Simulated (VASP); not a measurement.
# CoPS3: magnetic orders, part 2 of 3

Wanted: the lowest of several collinear orders of CoPS3. The start is a computed cell from the Materials Project.

VASP 6.6.1, plane waves and PAW; the level of theory is named at each step.

Still holding for the runs below: The magnetic state follows from one typed start and may not be the lowest.

So far, largest spin moment in the PAW sphere (μB): step 2 (magnetic order, 10 atoms, start order ferro) 2.43.

## 3. Magnetic order, 10 atoms, start order antiferro

This step: PBE, DFT+U (Co d 3.5 eV), spin-polarised, from moments of both signs; plane waves and PAW (Co, P, S) (VASP 6.6.1).

The input, INCAR:

```
SYSTEM = CoPS3
PREC = Normal
ENCUT = 350
EDIFF = 1E-06
NELM = 150
ISMEAR = -1
SIGMA = 0.02
LREAL = .FALSE.
ALGO = Normal
GGA = PE
NBANDS = 42
ISPIN = 2
MAGMOM = 3 -3 0 0 0 0 0 0 0 0
LDAU = .TRUE.
LDAUTYPE = 2
LDAUL = 2 -1 -1
LDAUU = 3.5 0 0
LDAUJ = 0 0 0
LDAUPRINT = 1
LASPH = .TRUE.
LMAXMIX = 4
LORBIT = 11
LWAVE = .FALSE.
LCHARG = .TRUE.
KPAR = 4
AMIX = 0.2
BMIX = 1E-04
AMIX_MAG = 0.8
BMIX_MAG = 1E-04
```

The input, POSCAR:

```
CoPS3
1.0
    2.8852120000     -4.9964340000      0.0000000000
    2.8852120000      4.9964340000      0.0000000000
   -1.9294690000      0.0000000000      6.5826710000
Co P S
2 2 6
Direct
    0.3332840000      0.6667160000      0.5000000000
    0.6667160000      0.3332840000      0.5000000000
    0.0556550000      0.0556550000      0.6643210000
    0.9443450000      0.9443450000      0.3356790000
    0.0727000000      0.4273870000      0.7173930000
    0.5726130000      0.9273000000      0.2826070000
    0.2811000000      0.2811000000      0.2818470000
    0.7189000000      0.7189000000      0.7181530000
    0.4273870000      0.0727000000      0.7173930000
    0.9273000000      0.5726130000      0.2826070000
```

The input, KPOINTS:

```
Automatic mesh
0
Gamma
6 6 6
0 0 0
```

Potentials, in the order of the species: Co, P and S (PBE family, release 64).

Command:

```
$ mpirun -np 4 vasp_std
```

Output:

```text
[... set-up lines as in an earlier step ...]
 entering main loop
       N       E                     dE             d eps       ncg     rms          rms(c)
DAV:   1     0.421264832877E+03    0.42126E+03   -0.21497E+04 11424   0.105E+03
DAV:   2     0.453747767846E+01   -0.41673E+03   -0.39272E+03 12190   0.275E+02
DAV:   3    -0.467856374154E+02   -0.51323E+02   -0.49230E+02 14640   0.109E+02
DAV:   4    -0.489871988936E+02   -0.22016E+01   -0.21514E+01 14392   0.249E+01
DAV:   5    -0.490832752365E+02   -0.96076E-01   -0.95707E-01 16332   0.508E+00    0.344E+01
DAV:   6    -0.481550317350E+02    0.92824E+00   -0.28228E+01 16354   0.884E+01    0.315E+01
DAV:   7    -0.467243653638E+02    0.14307E+01   -0.74213E+00 15226   0.572E+01    0.209E+01
DAV:   8    -0.474674972729E+02   -0.74313E+00   -0.32103E+00 16140   0.193E+01    0.122E+01
DAV:   9    -0.474412607096E+02    0.26237E-01   -0.88438E-01 16022   0.131E+01    0.558E+00
DAV:  10    -0.475755371422E+02   -0.13428E+00   -0.32696E-01 16382   0.823E+00    0.201E+00
DAV:  11    -0.476087135372E+02   -0.33176E-01   -0.14928E-01 16340   0.377E+00    0.100E+00
DAV:  12    -0.476191259126E+02   -0.10412E-01   -0.32155E-02 14712   0.140E+00    0.503E-01
DAV:  13    -0.476209882368E+02   -0.18623E-02   -0.39715E-03 14566   0.736E-01    0.400E-01
DAV:  14    -0.476253534151E+02   -0.43652E-02   -0.31772E-03 17456   0.830E-01    0.187E-01
DAV:  15    -0.476262604579E+02   -0.90704E-03   -0.15117E-03 14710   0.338E-01    0.106E-01
DAV:  16    -0.476263217897E+02   -0.61332E-04   -0.21558E-04 14212   0.184E-01    0.590E-02
DAV:  17    -0.476263652613E+02   -0.43472E-04   -0.59180E-05 16982   0.695E-02    0.268E-02
DAV:  18    -0.476263796667E+02   -0.14405E-04   -0.14465E-05 15306   0.438E-02    0.120E-02
DAV:  19    -0.476263832139E+02   -0.35472E-05   -0.52077E-06 12402   0.220E-02    0.765E-03
DAV:  20    -0.476263841237E+02   -0.90978E-06   -0.72799E-07  7332   0.160E-02
   1 F= -.47626384E+02 E0= -.47626384E+02  d E =-.683447E-11  mag=    -0.0000
```

Wall time 67 s (4 MPI ranks of Intel Xeon 6975P-C (Granite Rapids), shared host); peak memory 1.9 GiB; 4.4 min of CPU time.

From OUTCAR (step 3):

```text
The static configuration has the point symmetry C_2h.

 Found     68 irreducible k-points:

   NELECT =      64.0000    total number of electrons

atom =   1  type =  1  l = 2

 onsite density matrix

spin component  1

  0.9533  0.0236 -0.0000  0.0000 -0.0000
  0.0236  0.9718 -0.0000  0.0000 -0.0000
 -0.0000 -0.0000  0.9582 -0.0001 -0.0002
  0.0000  0.0000 -0.0001  0.9717 -0.0236
 -0.0000 -0.0000 -0.0002 -0.0236  0.9535

spin component  2

  0.5930 -0.3203  0.0000 -0.0000  0.0000
 -0.3203  0.5944  0.0000  0.0000  0.0000
  0.0000  0.0000  0.0630  0.0012  0.0010
 -0.0000  0.0000  0.0012  0.5960  0.3195
  0.0000  0.0000  0.0010  0.3195  0.5934

 occupancies and eigenvectors

  o =  0.0630  v =  0.0000  0.0000  0.0000  0.0000  0.0000  0.0000 -0.0000 -1.0000  0.0019  0.0007      0.0000  0.0000  0.0000  0.0000  0.0000  0.0000  0.0000  0.0000  0.0000  0.0000
  o =  0.2733  v =  0.0000  0.0000  0.0000  0.0000  0.0000 -0.7079 -0.7063  0.0000 -0.0000  0.0000      0.0000  0.0000  0.0000  0.0000  0.0000  0.0000  0.0000  0.0000  0.0000  0.0000
  o =  0.2752  v =  0.0000  0.0000  0.0000  0.0000  0.0000  0.0000 -0.0000  0.0008  0.7056 -0.7086      0.0000  0.0000  0.0000  0.0000  0.0000  0.0000  0.0000  0.0000  0.0000  0.0000
  o =  0.9140  v =  0.0000  0.0000  0.0000  0.0000  0.0000  0.7063 -0.7079  0.0000 -0.0000  0.0000      0.0000  0.0000  0.0000  0.0000  0.0000  0.0000  0.0000  0.0000  0.0000  0.0000
  o =  0.9142  v =  0.0000  0.0000  0.0000  0.0000  0.0000  0.0000 -0.0000  0.0018  0.7086  0.7056      0.0000  0.0000  0.0000  0.0000  0.0000  0.0000  0.0000  0.0000  0.0000  0.0000
  o =  0.9372  v = -0.8262  0.5634 -0.0000  0.0000 -0.0000  0.0000  0.0000  0.0000  0.0000  0.0000      0.0000  0.0000  0.0000  0.0000  0.0000  0.0000  0.0000  0.0000  0.0000  0.0000
  o =  0.9373  v =  0.0000 -0.0000  0.0117  0.5654  0.8247  0.0000  0.0000  0.0000  0.0000  0.0000      0.0000  0.0000  0.0000  0.0000  0.0000  0.0000  0.0000  0.0000  0.0000  0.0000
  o =  0.9582  v =  0.0000  0.0000  0.9999 -0.0066 -0.0097  0.0000  0.0000  0.0000  0.0000  0.0000      0.0000  0.0000  0.0000  0.0000  0.0000  0.0000  0.0000  0.0000  0.0000  0.0000
  o =  0.9879  v = -0.5634 -0.8262  0.0000 -0.0000  0.0000  0.0000  0.0000  0.0000  0.0000  0.0000      0.0000  0.0000  0.0000  0.0000  0.0000  0.0000  0.0000  0.0000  0.0000  0.0000
  o =  0.9879  v =  0.0000 -0.0000 -0.0001  0.8248 -0.5654  0.0000  0.0000  0.0000  0.0000  0.0000      0.0000  0.0000  0.0000  0.0000  0.0000  0.0000  0.0000  0.0000  0.0000  0.0000

atom =   2  type =  1  l = 2

 onsite density matrix

spin component  1

spin component  2

 occupancies and eigenvectors

  o =  0.0630  v =  0.0000 -0.0000 -1.0000  0.0019  0.0007  0.0000  0.0000  0.0000  0.0000  0.0000      0.0000  0.0000  0.0000  0.0000  0.0000  0.0000  0.0000  0.0000  0.0000  0.0000
  o =  0.2733  v = -0.7079 -0.7063  0.0000 -0.0000  0.0000  0.0000  0.0000  0.0000  0.0000  0.0000      0.0000  0.0000  0.0000  0.0000  0.0000  0.0000  0.0000  0.0000  0.0000  0.0000
  o =  0.2752  v =  0.0000 -0.0000  0.0008  0.7056 -0.7086  0.0000  0.0000  0.0000  0.0000  0.0000      0.0000  0.0000  0.0000  0.0000  0.0000  0.0000  0.0000  0.0000  0.0000  0.0000
  o =  0.9140  v =  0.7063 -0.7079  0.0000 -0.0000  0.0000  0.0000  0.0000  0.0000  0.0000  0.0000      0.0000  0.0000  0.0000  0.0000  0.0000  0.0000  0.0000  0.0000  0.0000  0.0000
  o =  0.9142  v =  0.0000 -0.0000  0.0018  0.7086  0.7056  0.0000  0.0000  0.0000  0.0000  0.0000      0.0000  0.0000  0.0000  0.0000  0.0000  0.0000  0.0000  0.0000  0.0000  0.0000
  o =  0.9372  v =  0.0000  0.0000  0.0000  0.0000  0.0000 -0.8262  0.5634 -0.0000  0.0000 -0.0000      0.0000  0.0000  0.0000  0.0000  0.0000  0.0000  0.0000  0.0000  0.0000  0.0000
  o =  0.9373  v =  0.0000  0.0000  0.0000  0.0000  0.0000  0.0000 -0.0000  0.0117  0.5654  0.8247      0.0000  0.0000  0.0000  0.0000  0.0000  0.0000  0.0000  0.0000  0.0000  0.0000
  o =  0.9582  v =  0.0000  0.0000  0.0000  0.0000  0.0000  0.0000  0.0000  0.9999 -0.0066 -0.0097      0.0000  0.0000  0.0000  0.0000  0.0000  0.0000  0.0000  0.0000  0.0000  0.0000
  o =  0.9879  v =  0.0000  0.0000  0.0000  0.0000  0.0000 -0.5634 -0.8262  0.0000 -0.0000  0.0000      0.0000  0.0000  0.0000  0.0000  0.0000  0.0000  0.0000  0.0000  0.0000  0.0000
  o =  0.9879  v =  0.0000  0.0000  0.0000  0.0000  0.0000  0.0000 -0.0000 -0.0001  0.8248 -0.5654      0.0000  0.0000  0.0000  0.0000  0.0000  0.0000  0.0000  0.0000  0.0000  0.0000

 E-fermi :   5.4125

 spin component 1
 k-point     1 :       0.0000    0.0000    0.0000
  band No.  band energies     occupation
    ...
     28       3.1986      1.00000
     29       3.9572      1.00000
     30       3.9731      1.00000
     31       4.6190      1.00000
     32       4.6734      1.00000
     33       6.2846      0.00000
     34       7.0899      0.00000
     35       7.2482      0.00000
     36       7.3154      0.00000
     37       7.5019      0.00000
    ...

 k-point     2 :       0.1667    0.0000    0.0000
  band No.  band energies     occupation
    ...
     28       3.3064      1.00000
     29       3.5617      1.00000
     30       3.8434      1.00000
     31       4.4794      1.00000
     32       4.6769      1.00000
     33       6.3659      0.00000
     34       6.9181      0.00000
     35       7.2107      0.00000
     36       7.3798      0.00000
     37       7.8943      0.00000
    ...

 k-point     3 :       0.3333    0.0000    0.0000
  band No.  band energies     occupation
    ...
     28       3.3087      1.00000
     29       3.4177      1.00000
     30       3.6958      1.00000
     31       4.5008      1.00000
     32       4.5987      1.00000
     33       6.3908      0.00000
     34       6.7642      0.00000
     35       7.0657      0.00000
     36       7.5185      0.00000
     37       7.8449      0.00000
    ...

 k-point     4 :       0.5000    0.0000    0.0000
  band No.  band energies     occupation
    ...
     28       3.2490      1.00000
     29       3.3981      1.00000
     30       3.7558      1.00000
     31       4.4658      1.00000
     32       4.6903      1.00000
     33       6.3401      0.00000
     34       6.7213      0.00000
     35       7.0192      0.00000
     36       7.5049      0.00000
     37       7.5963      0.00000
    ...

  Total        6.9954939      6.9767687      9.4934760      0.0000000      0.0000000      0.0083073
  in kB       59.0553070     58.8972310     80.1430397      0.0000000      0.0000000      0.0701293
  external PRESSURE =      66.0318593 kB  Pullay stress =       0.0000000 kB

 POSITION                                       TOTAL-FORCE (eV/Angst)
 -----------------------------------------------------------------------------------
      1.92048      1.66597      3.29134        -0.000000     -0.011658      0.000000
      1.92048     -1.66597      3.29134        -0.000000      0.011658      0.000000
     -0.96063      0.00000      4.37301        -0.011795      0.000000      0.145089
      4.80159      0.00000      2.20966         0.011795      0.000000     -0.145089
      0.05867      1.77217      4.72236        -0.481890     -0.861118      1.038337
      3.78229      1.77217      1.86031         0.481890     -0.861118     -1.038337
      1.07825      0.00000      1.85531        -0.988241      0.000000     -1.013967
      2.76270      0.00000      4.72736         0.988241      0.000000      1.013967
      0.05867     -1.77217      4.72236        -0.481890      0.861118      1.038337
      3.78229     -1.77217      1.86031         0.481890      0.861118     -1.038337
 -----------------------------------------------------------------------------------
    total drift:                               -0.000000     -0.000000      0.000000

  FREE ENERGIE OF THE ION-ELECTRON SYSTEM (eV)
  ---------------------------------------------------
  free  energy   TOTEN  =       -47.6263841237 eV

  energy  without entropy=      -47.6263841237  energy(sigma->0) =      -47.62638412

 total charge
# of ion       s       p       d       tot
------------------------------------------
    1        0.381   0.487   7.221   8.089
    2        0.381   0.487   7.221   8.089
    3        1.000   1.420   0.000   2.420
    4        1.000   1.420   0.000   2.420
    5        1.362   2.367   0.000   3.728
    6        1.362   2.367   0.000   3.728
    7        1.361   2.367   0.000   3.728
    8        1.361   2.367   0.000   3.728
    9        1.362   2.367   0.000   3.728
   10        1.362   2.367   0.000   3.728
--------------------------------------------------
tot         10.932  18.014  14.442  43.387

 magnetization (x)
# of ion       s       p       d       tot
------------------------------------------
    1        0.010   0.007   2.368   2.385
    2       -0.010  -0.007  -2.368  -2.385
    3        0.000   0.000   0.000   0.000
    4        0.000   0.000   0.000   0.000
    5       -0.000   0.000   0.000   0.000
    6       -0.000   0.000   0.000   0.000
    7        0.000   0.000   0.000   0.000
    8        0.000   0.000   0.000   0.000
    9        0.000  -0.000   0.000  -0.000
   10        0.000  -0.000   0.000  -0.000
--------------------------------------------------
tot          0.000   0.000   0.000   0.000

[... 8 parts as in an earlier step ...]

[... 4 further parts left out ...]
```

This step gave:

```
electronic cycles              : 20
free energy (TOTEN)            : -47.63 eV
Fermi energy                   : 5.412 eV
gap on the k-mesh              : 1.295 eV
least direct gap on the k-mesh : 1.376 eV
```

Spin moment in the PAW sphere by atom:

```csv
atom,spin moment in the PAW sphere (μB)
Co1,2.38
Co2,-2.38
P3,0.00
P4,0.00
S5,0.00
S6,0.00
S7,0.00
S8,0.00
S9,0.00
S10,0.00
```

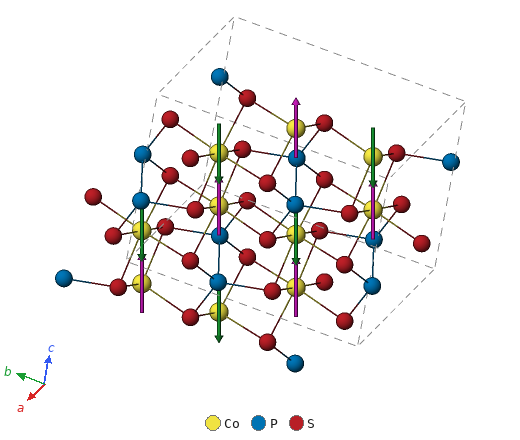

Spin moment in the PAW sphere as arrows, the longest 2.38 μB. Up and down stand for the sign. Arrows give size and sign along the axis of quantisation, drawn up and down the page. The two directions have two colours. 2×1×1 conventional cells are drawn. Some periodic images of atoms are drawn too.

Force by atom:

```csv
atom,x (eV/Å),y (eV/Å),z (eV/Å),size
Co1,0.00,-0.01,0.00,0.01
Co2,0.00,0.01,0.00,0.01
P3,-0.01,0.00,0.15,0.15
P4,0.01,0.00,-0.15,0.15
S5,-0.48,-0.86,1.04,1.43
S6,0.48,-0.86,-1.04,1.43
S7,-0.99,0.00,-1.01,1.42
S8,0.99,0.00,1.01,1.42
S9,-0.48,0.86,1.04,1.43
S10,0.48,0.86,-1.04,1.43
```

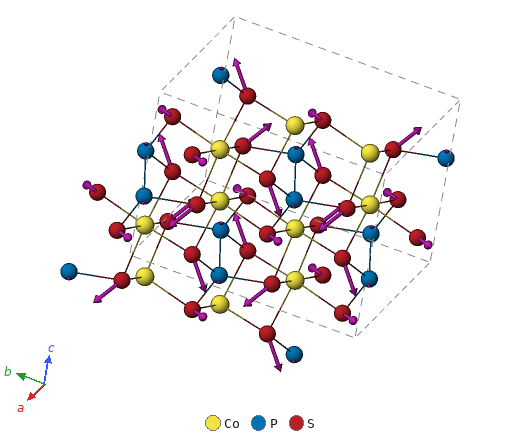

Force as arrows, the longest 1.43 eV/Å. 2×1×1 conventional cells are drawn. Some periodic images of atoms are drawn too.

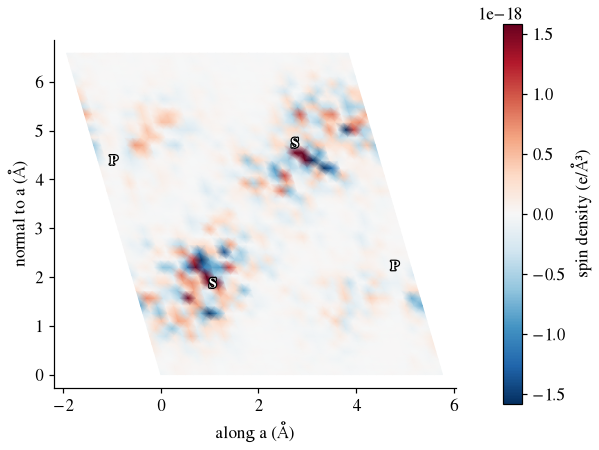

Spin density in the ac plane of the conventional cell at fractional y = 0.000, with atoms of P and S within 0.2 Å of it.

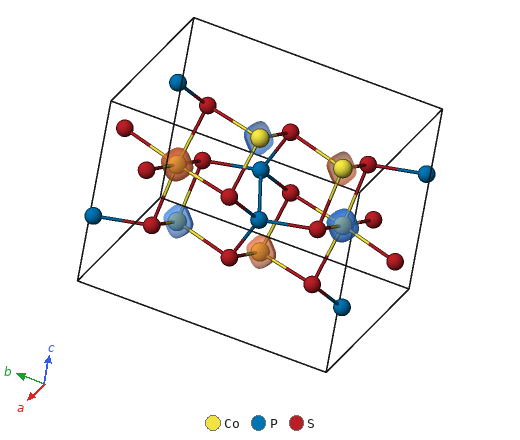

Surfaces of spin density = ±1.1 e/Å³, which hold about 50 % of the integral of its size. The two colours are the two signs.

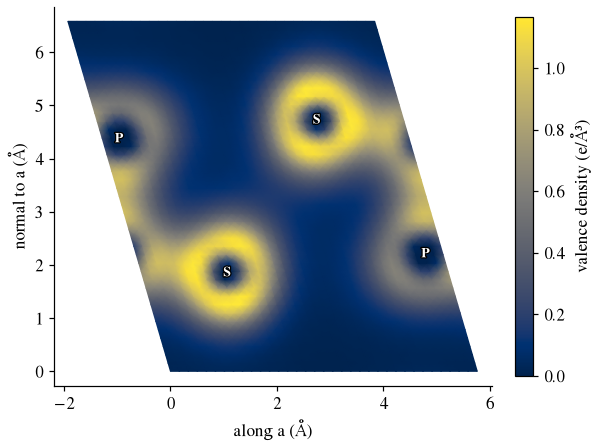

Valence density in the ac plane of the conventional cell at fractional y = 0.000, with atoms of P and S within 0.2 Å of it. It is the smooth field of the valence electrons, not physical close to the nuclei.

The largest moment at the end is 2.38 μB, and the moments of the cell sum to 0.00 μB.

[end of part 2 of 3]

[Lines on the potential files, build, host, timing and source positions are cut from VASP's logs without a mark.]

[Logs are printed without paths, hosts, clocks, repeated set-up lines and the standing remarks that a program may print on its own settings, such as how far it seeks lower states.]

[Hosts, paths, dates, database ids (printed as entryN), source tags and the programs' standing remarks are cut or masked in the printed files.]

[Runs that stopped without an error message from VASP are left out.]

[In band tables of VASP the shares of atoms and orbitals are scaled to a sum of 1 inside the atoms' spheres.]
